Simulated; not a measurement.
# C: substituted relatives, part 2 of 3

What happens to the structure of C under C → Si? Each swap replaces an element on all its sites; cell and atoms are relaxed again.

DFT LDA, scalar-relativistic, plane waves, PAW. The steps go on from the part before.

## 4. A loose first relaxation (Si)

The input, input.yaml:

```yaml
crystal:
  lattice:
    - [1.551388354, -2.6855968665, 0.0]
    - [1.551388354, 2.6855968665, 0.0]
    - [0.0, 0.0, 8.5453995094]
  atoms:
    - { symbol: Si, position: [0.0833017599, 0.9166982401, 0.7500093139] }
    - { symbol: Si, position: [0.5833017599, 0.4166982401, 0.2499906861] }
    - { symbol: Si, position: [0.9166982401, 0.0833017599, 0.2499906861] }
    - { symbol: Si, position: [0.4166982401, 0.5833017599, 0.7500093139] }
basis:
  ecutwfc: 420
kpoints:
  mp_grid: { grid: [8, 8, 4] }
hamiltonian:
  xc: lda
scf:
  occupations: { method: gaussian, width: 0.1 }
output:
  forces: true
  stress: true
  eigenvalues: true
relax:
  adjacent_minimum: "off"
  f_tol: 0.05
  max_steps: 60
  cell: { stress_tol: 0.5 }
```

Command:

```bash
dft run input.yaml --threads 1 --pin off --max-ram 2560MiB --backend cpu --events-out ev --progress --plain --runs-dir out
```

The program printed:

```text
Warning: the atoms were moved onto the symmetric positions of the space group found under crystal.symmetry.tolerance 1.0e-5 (fractional; no operation is sought that the atoms, as they stand in a round, miss by more than twice it, and no atom is moved by as much as it), and the run uses the moved positions. Before a round's move an operation carried an atom to 1.59e-4 Å from where it should land, the largest such distance. Atom 0 (counting from 0) moved farthest, by 7.96e-5 Å; the longest move in fractions of the cell, of whichever atom, is 0.93 of the tolerance, in 1 round. To run the atoms as typed, lower crystal.symmetry.tolerance until the operations that they miss are no longer found, or set crystal.symmetry.detect: false (a key that needs symmetry detection or time reversal refuses this as the deck is read). The positions used, in the order of the run's atom list: position: [0.0833017599, 0.9166982401, 0.75]; position: [0.5833017599, 0.4166982401, 0.25000000000000006]; position: [0.9166982401, 0.0833017599, 0.25000000000000006]; position: [0.4166982401, 0.5833017599, 0.75];
Warning: RAYON_NUM_THREADS=1 ignored (pool sized by the plan → 1); use --threads N
Engine: dft, aarch64-unknown-linux-gnu
Pseudopotentials: kind: paw
Pseudopotential: Si, paw, valence charge 4, recommended cutoff 420 eV (normal), Si.paw
Functional definition: SPW92
  exchange = slater_x
  correlation = pw_c
Crystal: 4 atoms, lattice volume = 71.207 Å³
Basis set: ecut = 420 eV, 1385 PW (Γ)
Bands: 12, of which v1, the nominal top of the filled ones, is band 8 counted from 1 (7 counted from 0)
Symmetry: 16 space group operations
Space group: Fmmm (ITA 69), of the structure as read, at distance tolerance 4.1e-5 Å
k-points: 63 of 256
Non-local potential: Si, projectors of the file, l = 0: 2, l = 1: 2, l = 2: 2
PAW form: soft (Blöchl's): semilocal exchange-correlation on the pseudo side does not see the compensation charge
PAW frozen core: Si, regenerated for the run's functional, and the local potential with it (the file was generated under x = pbe(κ = 0.804, μ = 0.2195149727645171), c = pbe(β = 0.06672455060314922))
PAW one-centre angular grid: Si, 110 points (default); XC on 64 Gauss nodes
Initial density: superposition of atomic densities (neutral atoms: chi_scale 0, normalization atom), corrected by the library's trained network
Initial wavefunctions: pseudopotential atomic-orbital guess
Functional: x = slater, c = lda
SCF iter   1: F=—  HF=-2416.784278 eV  |F-HF|=—  |Δ(HF+E_count)|=         —  Δρ=6.77e-3  dr2=2.38e-2  ethr=1.77e-3  ⟨swp⟩=7.1  Hψ=5910  notcnv=0
preconditioner: auto → none  [insulator: Δε(μ)=0.230 eV  Ē_g=8.935 eV  σ=0.100 eV  W_gap=0.87  n_scr=4 (ndim 8)  ℏωp=17.6 eV  f_vac=0.003  D(μ)=0.24/eV (n_scr^D=2)  ε∞_Penn≈4.9]
SCF iter   2: F=—  HF=-2416.775487 eV  |F-HF|=—  |Δ(HF+E_count)|=   8.79e-3  Δρ=2.63e-3  dr2=3.32e-3  ethr=1.48e-4  ⟨swp⟩=2.0  Hψ=1584  notcnv=0
SCF iter   3: F=—  HF=-2416.774469 eV  |F-HF|=—  |Δ(HF+E_count)|=   1.02e-3  Δρ=3.05e-4  dr2=7.18e-5  ethr=2.08e-5  ⟨swp⟩=2.0  Hψ=1258  notcnv=0
SCF iter   4: F=—  HF=-2416.774465 eV  |F-HF|=—  |Δ(HF+E_count)|=   3.51e-6  Δρ=2.54e-5  dr2=6.21e-7  ethr=4.49e-7  ⟨swp⟩=2.8  Hψ=1204  notcnv=0
iter 5 did not close the SCF: its close was put off for the readings that it lacked (scf_convergence_deferred on its scf_iter line)
SCF iter   5: F=-2416.774465 eV  HF=-2416.774465 eV  |F-HF|=1.68e-8  |Δ(HF+E_count)|=   1.03e-7  Δρ=7.40e-6  dr2=2.88e-8  ethr=3.88e-9  ⟨swp⟩=2.7  Hψ=1302  notcnv=0
SCF iter   6: F=-2416.774465 eV  HF=-2416.774465 eV  |F-HF|=1.02e-9  |Δ(HF+E_count)|=   2.05e-8  Δρ=1.35e-6  dr2=1.56e-9  ethr=1.80e-10  ⟨swp⟩=2.4  Hψ=3031  notcnv=0
SCF 1 converged in 6 iterations: F = -2416.774465 eV  dr2 = 1.56e-9
relax step   1: F+E_penalty+E_count = -2416.77446493 eV  Δ(F+E_penalty+E_count) = +0.000e0 eV  max|allowed force component| = 1.921e-3 eV/Å  Δτ_max = 0.0000 Å  P = +121.178 GPa  Ω = 71.207 Å³  (6 SCF iters, dr2 threshold 1.00e-7 eV, accepted)
Crystal: 4 atoms, lattice volume = 78.256 Å³
Basis set: ecut = 420 eV, 1553 PW (Γ)
Initial density: handed on by an earlier stage of this run
Initial wavefunctions: those handed on with the density
iter 1 solved again at ethr=1.67e-3 eV; its pass at ethr=3.10e-3 eV (dr2=2.68e-1 eV) is discarded
SCF iter   1: F=—  HF=-2423.443987 eV  |F-HF|=—  |Δ(HF+E_count)|=         —  Δρ=1.32e-2  dr2=2.62e-1  ethr=1.67e-3  ⟨swp⟩=1.0  Hψ=6277  notcnv=0
preconditioner: auto → none  [insulator: Δε(μ)=0.180 eV  Ē_g=8.477 eV  σ=0.100 eV  W_gap=0.72  n_scr=4 (ndim 8)  ℏωp=16.8 eV  f_vac=0.000  D(μ)=0.17/eV (n_scr^D=0)  ε∞_Penn≈4.9]
SCF iter   2: F=—  HF=-2423.320401 eV  |F-HF|=—  |Δ(HF+E_count)|=   1.24e-1  Δρ=4.22e-3  dr2=2.07e-2  ethr=1.64e-3  ⟨swp⟩=2.4  Hψ=1478  notcnv=0
SCF iter   3: F=—  HF=-2423.308350 eV  |F-HF|=—  |Δ(HF+E_count)|=   1.21e-2  Δρ=7.45e-4  dr2=2.50e-4  ethr=1.29e-4  ⟨swp⟩=2.4  Hψ=1674  notcnv=0
SCF iter   4: F=—  HF=-2423.308180 eV  |F-HF|=—  |Δ(HF+E_count)|=   1.71e-4  Δρ=2.92e-5  dr2=3.62e-7  ethr=1.56e-6  ⟨swp⟩=2.2  Hψ=1020  notcnv=0
iter 5 did not close the SCF: its close was put off for the readings that it lacked (scf_convergence_deferred on its scf_iter line)
SCF iter   5: F=-2423.308180 eV  HF=-2423.308180 eV  |F-HF|=2.70e-9  |Δ(HF+E_count)|=   8.58e-8  Δρ=5.68e-6  dr2=9.76e-9  ethr=2.26e-9  ⟨swp⟩=2.4  Hψ=1360  notcnv=0
SCF iter   6: F=-2423.308180 eV  HF=-2423.308180 eV  |F-HF|=8.22e-10  |Δ(HF+E_count)|=   5.28e-9  Δρ=1.06e-6  dr2=1.16e-9  ethr=6.10e-11  ⟨swp⟩=3.0  Hψ=3641  notcnv=0
SCF 2 converged in 6 iterations: F = -2423.308180 eV  dr2 = 1.16e-9
relax step   2: F+E_penalty+E_count = -2423.30817988 eV  Δ(F+E_penalty+E_count) = -6.534e0 eV  max|allowed force component| = 4.144e-3 eV/Å  Δτ_max = 0.0000 Å  P = +76.757 GPa  Ω = 78.256 Å³  energy of the carried Pulay correction = -3.147e-3 eV  (6 SCF iters, dr2 threshold 4.00e-7 eV, accepted)
Crystal: 4 atoms, lattice volume = 85.564 Å³
Basis set: ecut = 420 eV, 1697 PW (Γ)
iter 1 solved again at ethr=1.35e-3 eV; its pass at ethr=3.10e-3 eV (dr2=2.16e-1 eV) is discarded
SCF iter   1: F=—  HF=-2427.653375 eV  |F-HF|=—  |Δ(HF+E_count)|=         —  Δρ=1.16e-2  dr2=2.12e-1  ethr=1.35e-3  ⟨swp⟩=1.0  Hψ=6240  notcnv=0
preconditioner: auto → none  [insulator: Δε(μ)=0.120 eV  Ē_g=8.186 eV  σ=0.100 eV  W_gap=0.59  n_scr=4 (ndim 8)  ℏωp=16.1 eV  f_vac=0.000  D(μ)=0.23/eV (n_scr^D=0)  ε∞_Penn≈4.8]
SCF iter   2: F=—  HF=-2427.554837 eV  |F-HF|=—  |Δ(HF+E_count)|=   9.85e-2  Δρ=3.64e-3  dr2=1.68e-2  ethr=1.32e-3  ⟨swp⟩=2.5  Hψ=1520  notcnv=0
SCF iter   3: F=—  HF=-2427.545406 eV  |F-HF|=—  |Δ(HF+E_count)|=   9.43e-3  Δρ=5.73e-4  dr2=1.63e-4  ethr=1.05e-4  ⟨swp⟩=2.3  Hψ=1653  notcnv=0
SCF iter   4: F=—  HF=-2427.545286 eV  |F-HF|=—  |Δ(HF+E_count)|=   1.19e-4  Δρ=2.28e-5  dr2=2.47e-7  ethr=1.02e-6  ⟨swp⟩=2.2  Hψ=1032  notcnv=0
iter 5 did not close the SCF: its close was put off for the readings that it lacked (scf_convergence_deferred on its scf_iter line)
SCF iter   5: F=-2427.545286 eV  HF=-2427.545286 eV  |F-HF|=1.52e-9  |Δ(HF+E_count)|=   8.61e-8  Δρ=4.03e-6  dr2=5.04e-9  ethr=1.54e-9  ⟨swp⟩=2.5  Hψ=1329  notcnv=0
SCF iter   6: F=-2427.545286 eV  HF=-2427.545286 eV  |F-HF|=1.02e-10  |Δ(HF+E_count)|=   2.31e-9  Δρ=3.68e-7  dr2=1.54e-10  ethr=3.15e-11  ⟨swp⟩=2.4  Hψ=3402  notcnv=0
SCF 3 converged in 6 iterations: F = -2427.545286 eV  dr2 = 1.54e-10
relax step   3: F+E_penalty+E_count = -2427.54528640 eV  Δ(F+E_penalty+E_count) = -4.237e0 eV  max|allowed force component| = 4.739e-3 eV/Å  Δτ_max = 0.0000 Å  P = +45.548 GPa  Ω = 85.564 Å³  energy of the carried Pulay correction = -6.142e-3 eV  (6 SCF iters, dr2 threshold 4.00e-7 eV, accepted)
[... from here on, the SCF cycles and remarks between the steps are left out ...]
relax step   4: F+E_penalty+E_count = -2430.06003105 eV  Δ(F+E_penalty+E_count) = -2.515e0 eV  max|allowed force component| = 3.980e-4 eV/Å  Δτ_max = 0.0000 Å  P = +23.952 GPa  Ω = 93.010 Å³  energy of the carried Pulay correction = -8.959e-3 eV  (6 SCF iters, dr2 threshold 4.00e-7 eV, accepted)
relax step   5: F+E_penalty+E_count = -2431.32216044 eV  Δ(F+E_penalty+E_count) = -1.262e0 eV  max|allowed force component| = 1.486e-2 eV/Å  Δτ_max = 0.0001 Å  P = +9.267 GPa  Ω = 99.871 Å³  energy of the carried Pulay correction = -1.143e-2 eV  (6 SCF iters, dr2 threshold 4.00e-7 eV, accepted)
relax step   6: F+E_penalty+E_count = -2431.68925342 eV  Δ(F+E_penalty+E_count) = -3.671e-1 eV  max|allowed force component| = 6.629e-2 eV/Å  Δτ_max = 0.0001 Å  P = +2.204 GPa  Ω = 100.376 Å³  energy of the carried Pulay correction = -1.199e-2 eV  (6 SCF iters, dr2 threshold 4.00e-7 eV, accepted)
relax step   7: F+E_penalty+E_count = -2431.77685046 eV  Δ(F+E_penalty+E_count) = -8.760e-2 eV  max|allowed force component| = 3.443e-2 eV/Å  Δτ_max = 0.0002 Å  P = -0.104 GPa  Ω = 97.274 Å³  energy of the carried Pulay correction = -1.133e-2 eV  (5 SCF iters, dr2 threshold 4.00e-7 eV, accepted)
relax step   8: F+E_penalty+E_count = -2431.84453757 eV  Δ(F+E_penalty+E_count) = -6.769e-2 eV  max|allowed force component| = 6.377e-2 eV/Å  Δτ_max = 0.0014 Å  P = -0.883 GPa  Ω = 92.674 Å³  energy of the carried Pulay correction = -1.008e-2 eV  (5 SCF iters, dr2 threshold 4.00e-7 eV, accepted)
relax step   9: F+E_penalty+E_count = -2431.94417057 eV  Δ(F+E_penalty+E_count) = -9.963e-2 eV  max|allowed force component| = 4.541e-2 eV/Å  Δτ_max = 0.0025 Å  P = -1.130 GPa  Ω = 87.683 Å³  energy of the carried Pulay correction = -8.599e-3 eV  (5 SCF iters, dr2 threshold 4.00e-7 eV, accepted)
relax step  10: F+E_penalty+E_count = -2432.08893304 eV  Δ(F+E_penalty+E_count) = -1.448e-1 eV  max|allowed force component| = 1.880e-1 eV/Å  Δτ_max = 0.0051 Å  P = -0.910 GPa  Ω = 82.638 Å³  energy of the carried Pulay correction = -6.977e-3 eV  (5 SCF iters, dr2 threshold 4.00e-7 eV, accepted)
relax step  11: F+E_penalty+E_count = -2432.24411720 eV  Δ(F+E_penalty+E_count) = -1.552e-1 eV  max|allowed force component| = 4.579e-1 eV/Å  Δτ_max = 0.0094 Å  P = +0.102 GPa  Ω = 77.616 Å³  energy of the carried Pulay correction = -5.237e-3 eV  (6 SCF iters, dr2 threshold 4.00e-7 eV, accepted)
relax step  12: F+E_penalty+E_count = -2432.53289573 eV  Δ(F+E_penalty+E_count) = -2.888e-1 eV  max|allowed force component| = 4.808e-1 eV/Å  Δτ_max = 0.0174 Å  P = +1.455 GPa  Ω = 72.909 Å³  energy of the carried Pulay correction = -3.508e-3 eV  (6 SCF iters, dr2 threshold 4.00e-7 eV, accepted)
relax step  13: F+E_penalty+E_count = -2432.90061939 eV  Δ(F+E_penalty+E_count) = -3.677e-1 eV  max|allowed force component| = 1.147e-1 eV/Å  Δτ_max = 0.0386 Å  P = +1.718 GPa  Ω = 69.965 Å³  energy of the carried Pulay correction = -2.405e-3 eV  (6 SCF iters, dr2 threshold 4.00e-7 eV, accepted)
relax step  14: F+E_penalty+E_count = -2433.35584408 eV  Δ(F+E_penalty+E_count) = -4.552e-1 eV  max|allowed force component| = 1.224e-1 eV/Å  Δτ_max = 0.0301 Å  P = +4.878 GPa  Ω = 65.805 Å³  energy of the carried Pulay correction = -7.383e-4 eV  (5 SCF iters, dr2 threshold 4.00e-7 eV, accepted)
relax step  15: F+E_penalty+E_count = -2433.47319311 eV  Δ(F+E_penalty+E_count) = -1.173e-1 eV  max|allowed force component| = 3.282e-1 eV/Å  Δτ_max = 0.0277 Å  P = +6.209 GPa  Ω = 64.391 Å³  energy of the carried Pulay correction = -2.332e-4 eV  (5 SCF iters, dr2 threshold 4.00e-7 eV, accepted)
relax step  16: F+E_penalty+E_count = -2433.52739347 eV  Δ(F+E_penalty+E_count) = -5.420e-2 eV  max|allowed force component| = 4.219e-2 eV/Å  Δτ_max = 0.0195 Å  P = -2.124 GPa  Ω = 68.897 Å³  energy of the carried Pulay correction = -2.322e-3 eV  (5 SCF iters, dr2 threshold 4.00e-7 eV, accepted)
relax step  17: F+E_penalty+E_count = -2433.57624023 eV  Δ(F+E_penalty+E_count) = -4.885e-2 eV  max|allowed force component| = 2.426e-4 eV/Å  Δτ_max = 0.0197 Å  P = -1.427 GPa  Ω = 68.585 Å³  energy of the carried Pulay correction = -2.276e-3 eV  (5 SCF iters, dr2 threshold 4.00e-7 eV, accepted)
relax step  18: F+E_penalty+E_count = -2433.58137329 eV  Δ(F+E_penalty+E_count) = -5.133e-3 eV  max|allowed force component| = 2.292e-3 eV/Å  Δτ_max = 0.0010 Å  P = -0.587 GPa  Ω = 68.054 Å³  energy of the carried Pulay correction = -1.989e-3 eV  (4 SCF iters, dr2 threshold 4.00e-7 eV, accepted)
relax step  19: F+E_penalty+E_count = -2433.58239116 eV  Δ(F+E_penalty+E_count) = -1.018e-3 eV  max|allowed force component| = 3.849e-3 eV/Å  Δτ_max = 0.0006 Å  P = -0.022 GPa  Ω = 67.678 Å³  energy of the carried Pulay correction = -1.811e-3 eV  (3 SCF iters, dr2 threshold 4.00e-7 eV, accepted)
relax step  20: F+E_penalty+E_count = -2433.71306376 eV  Δ(F+E_penalty+E_count) = -1.307e-1 eV  max|allowed force component| = 1.950e-2 eV/Å  Δτ_max = 0.0000 Å  P = +0.603 GPa  Ω = 67.678 Å³  stress off target by 1.44e0 GPa  SCF on the basis re-selected at this cell (its energy is not comparable with the rows above)  (5 SCF iters)
relax step  21: F+E_penalty+E_count = -2433.71457011 eV  Δ(F+E_penalty+E_count) = -1.506e-3 eV  max|allowed force component| = 1.021e-3 eV/Å  Δτ_max = 0.0011 Å  P = +0.036 GPa  Ω = 68.003 Å³  energy of the carried Pulay correction = -9.058e-5 eV  (3 SCF iters, dr2 threshold 4.00e-7 eV, accepted)
iter 1 solved again at ethr=3.53e-8 eV; its pass at ethr=3.10e-3 eV (dr2=5.65e-6 eV) is discarded
SCF iter   1: F=—  HF=-2433.714654 eV  |F-HF|=—  |Δ(HF+E_count)|=         —  Δρ=1.74e-5  dr2=1.10e-7  ethr=3.53e-8  ⟨swp⟩=3.1  Hψ=7557  notcnv=0
preconditioner: auto → none  [insulator: Δε(μ)=0.129 eV  Ē_g=7.794 eV  σ=0.100 eV  W_gap=0.51  n_scr=8 (ndim 8)  ℏωp=18.0 eV  f_vac=0.000  D(μ)=0.71/eV (n_scr^D=2)  ε∞_Penn≈6.3]
SCF iter   2: F=—  HF=-2433.714655 eV  |F-HF|=—  |Δ(HF+E_count)|=   1.44e-6  Δρ=8.52e-6  dr2=2.53e-8  ethr=6.90e-10  ⟨swp⟩=1.2  Hψ=779  notcnv=0
SCF iter   3: F=-2433.714655 eV  HF=-2433.714655 eV  |F-HF|=1.00e-11  |Δ(HF+E_count)|=   2.51e-9  Δρ=2.64e-7  dr2=1.64e-11  ethr=2.50e-11  ⟨swp⟩=3.6  Hψ=3205  notcnv=0
SCF 22 converged in 3 iterations: F = -2433.714655 eV  dr2 = 1.64e-11
relax step  22: F+E_penalty+E_count = -2433.71465507 eV  Δ(F+E_penalty+E_count) = -8.496e-5 eV  max|allowed force component| = 9.877e-4 eV/Å  Δτ_max = 0.0000 Å  P = +0.038 GPa  Ω = 68.003 Å³  stress off target by 1.22e-1 GPa  SCF on the basis re-selected at this cell (its energy is not comparable with the rows above)  (3 SCF iters)
basis re-selected at this cell: Δ(F+E_penalty+E_count) = -8.496e-5 eV, ΔP = +0.001 GPa vs the last step (what re-selecting the basis moved, of the pressure what is left beyond the Pulay correction that the steps carried, after the strain that the cell walked since its last selection, with what the two solves' SCF thresholds leave and, on support functions, any second-order correction that the steps lacked; it is no measure of the basis error at this ecutwfc). This SCF's stress stands 1.22e-1 GPa from its target on what of the cell is left free (relax.cell.stress_tol is 5.00e-1 GPa) and its largest allowed force component is 9.88e-4 eV/Å (relax.f_tol is 5.00e-2 eV/Å): within both
SCF converged after 3 iterations
Free energy (F): -2433.714655 eV
Harris-Foulkes:  -2433.714655 eV  (|F-HF|=1.00e-11)
Internal energy: -2433.711080 eV  (E = F + TS)
E sigma→0 (E₀):  -2433.712868 eV
Entropy (-TS):   -0.003575 eV (-0.894 meV/atom)
Fermi energy:    7.784775 eV
--- Per-component energies (eV) ---
  E_band       = 42.943994
  E_kinetic    = 163.800525
  E_local      = -57.613754  (includes V_loc(G=0)·N_el)
  E_nonlocal   = 107.926212
  E_hartree    = 15.180388
  E_xc         = -221.124882
  E_vxc        = -190.880680  (∫ρ·V_xc dr)
  E_paw        = -1943.655824  (= ΣΔE_a)
  E_vpaw       = -10.649106  (= ΣTr[D̂ρ^β])
  E_aug_tail   = 0.000024  (compensation charges beyond the density's cutoff)
  E_ewald      = -498.561093
  E_core_change = 0.337323  (= ΣΔE_core)
  E_smearing   = -0.003575  (= −TS)
  E_closure    = -0.000000  (closes the sum)
  Σ components = -2433.714655   (vs F -2433.714655, Δ=0.00e0)
--- Forces (eV/Å), atoms counted from 1 ---
  atom   1  Si     0.00000000     0.00098768    -0.00000000
  atom   2  Si     0.00000000     0.00098768    -0.00000000
  atom   3  Si    -0.00000000    -0.00098768     0.00000000
  atom   4  Si    -0.00000000    -0.00098768     0.00000000
  max |Σ_I F_I| component: 1.39e-17 eV/Å
--- Stress (GPa, compression-positive) ---
        0.122427       0.000000      -0.000000
        0.000000       0.012062       0.000000
       -0.000000       0.000000      -0.021977
  P = ⅓ Tr σ = 0.0375 GPa (0.375 kbar)
--- Band table (eV; the first three rows and the last of 63) ---
  k-point 0: bands = ["-5.0239", "0.1357", "1.8974", "3.8649", "3.9063", "6.2553", "7.7201", "8.0363", "8.5047", "8.6770", "10.3928", "11.3531"]
  k-point 1: bands = ["-4.6417", "-1.6796", "4.1101", "4.2375", "4.2552", "6.8103", "6.8545", "7.0481", "7.3014", "9.0369", "10.7538", "11.6491"]
  k-point 2: bands = ["-3.5077", "-3.5077", "5.2811", "5.2811", "5.3335", "5.3335", "6.1983", "6.1983", "9.2557", "9.2557", "10.0857", "10.0857"]
  k-point 62: bands = ["-1.0113", "-1.0113", "0.9559", "0.9559", "3.4297", "3.4297", "3.9757", "3.9757", "10.6806", "10.6806", "13.8746", "13.8746"]
--- Relaxed structure (20 steps of the walk, 20 accepted, 2 SCFs on fresh bases) ---
  F+E_penalty+E_count = -2433.71465507 eV   max|allowed force component| = 9.877e-4 eV/Å   (the final SCF, on the basis selected at the relaxed cell)
  cell:  # Å, volume = 68.0029 Å³
    - [2.323758157436212, -3.054871381146905, 4.502093196451684e-17]
    - [2.323758157436212, 3.054871381146905, -4.502093196451683e-17]
    - [2.901078499168763e-32, -1.4325376035447235e-16, 4.789761013571702]
  atoms:
    - { symbol: Si, position: [0.058265667028473335, 0.9417343329715266, 0.75] }
    - { symbol: Si, position: [0.5582656670284732, 0.44173433297152676, 0.25000000000000006] }
    - { symbol: Si, position: [0.9417343329715266, 0.05826566702847336, 0.25000000000000006] }
    - { symbol: Si, position: [0.44173433297152676, 0.5582656670284732, 0.75] }
```

Wall time 61 s (1 thread of Arm Neoverse V2, shared host); peak memory 0.35 GiB.

Step by step:

```
step  energy from step 1 (eV/cell)  largest force component (eV/Å)  pressure (GPa)  volume (Å³)
   1                        0.0000                          0.0019          121.18        71.21
   2                       -6.5337                          0.0041           76.76        78.26
   3                      -10.7708                          0.0047           45.55        85.56
   4                      -13.2856                          0.0004           23.95        93.01
   5                      -14.5477                          0.0149            9.27        99.87
   6                      -14.9148                          0.0663            2.20       100.38
   7                      -15.0024                          0.0344           -0.10        97.27
   8                      -15.0701                          0.0638           -0.88        92.67
   9                      -15.1697                          0.0454           -1.13        87.68
  10                      -15.3145                          0.1880           -0.91        82.64
  11                      -15.4697                          0.4579            0.10        77.62
  12                      -15.7584                          0.4808            1.46        72.91
  13                      -16.1262                          0.1147            1.72        69.97
  14                      -16.5814                          0.1224            4.88        65.80
  15                      -16.6987                          0.3282            6.21        64.39
  16                      -16.7529                          0.0422           -2.12        68.90
  17                      -16.8018                          0.0002           -1.43        68.59
  18                      -16.8069                          0.0023           -0.59        68.05
  19                      -16.8079                          0.0038           -0.02        67.68
  20                      -16.9386                          0.0195            0.60        67.68
  21                      -16.9401                          0.0010            0.04        68.00
  22                      -16.9402                          0.0010            0.04        68.00
```

Step 1 is the start. Steps 20, 22 each repeat the geometry before them on a plane-wave basis chosen anew, so the energy can jump there without any move.

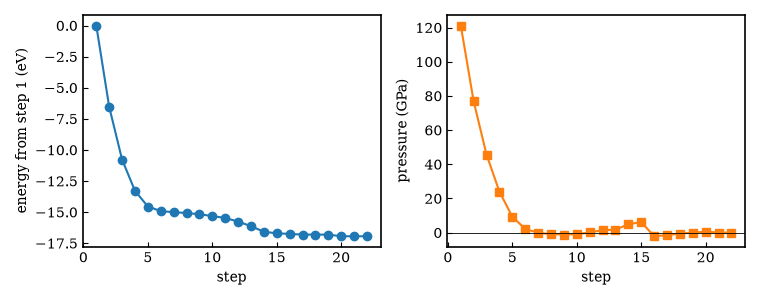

Energy and pressure along the relaxation.

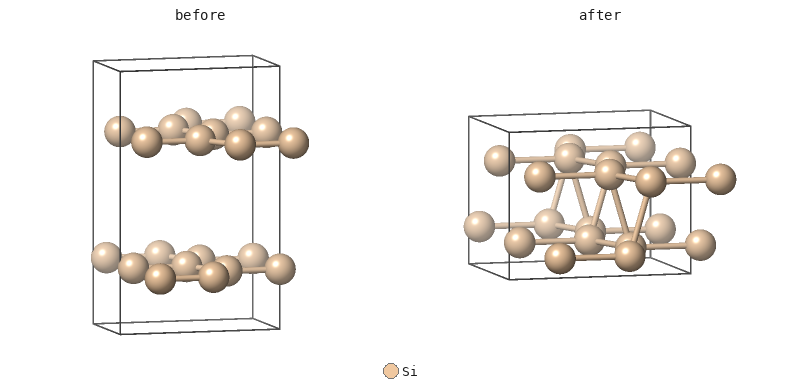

Before and after, at one scale.

Lengths and angles in the start's conventional setting:

|  | before | after | change |
| --- | --- | --- | --- |
| a (Å) | 3.103 | 4.648 | +49.8 % |
| b (Å) | 5.371 | 6.110 | +13.8 % |
| c (Å) | 8.545 | 4.790 | -43.9 % |
| volume (Å³/atom) | 17.80 | 17.00 | -4.5 % |
| shortest distance (Å) | 1.791 | 2.343 | +30.8 % |
| space group (0.01 Å) | Fmmm | Fmmm | same |

Forces and stress were held to the start's 16 operations: a distortion of lower symmetry was not tested.

[end of part 2 of 3]
